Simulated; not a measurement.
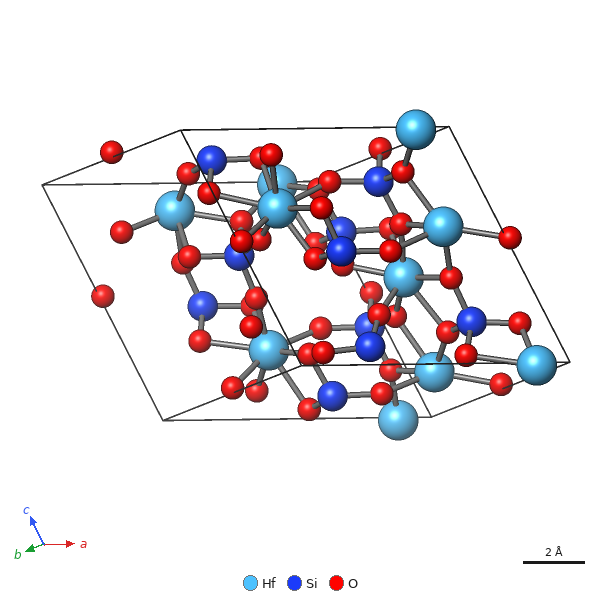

Ball-and-stick drawing of the structure, looking from a general direction. The wireframe shows the supercell. The host is HfSiO4, in a cell of 48 sites, and the cell carries a charge of -3.

### What defect is present?

A hafnium vacancy. Around the empty site lie eight O at about 2.2 to 2.5 Å.

Computed with an electronic-structure code, DFT PBE, scalar-relativistic, plane waves, PAW. Settings: a 420 eV plane-wave basis, a 2×2×2 grid in reciprocal space, Gaussian smearing of 0.01 eV, collinear spins.

### Does the defect carry a magnetic moment?

Yes, 1.0 μB in the cell.

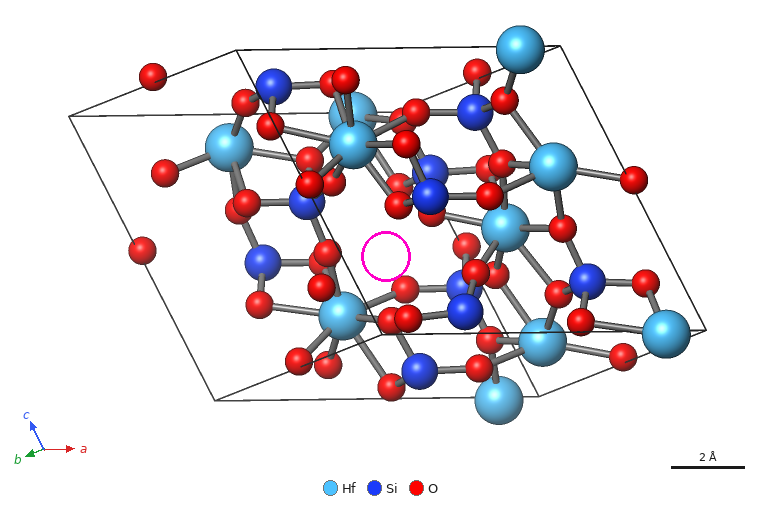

The same cell with a ring at the defect's site.

The atoms were relaxed in the host's cell with the program, DFT PBE, scalar-relativistic, plane waves, PAW.

The PBE relaxation behind this (47 atoms in its input) needed 40 s of wall time on 4 threads of AMD EPYC 9R45 (Zen 5), with a peak memory of 3 GiB. The machine was shared, so the time is rough. The program was a development build.
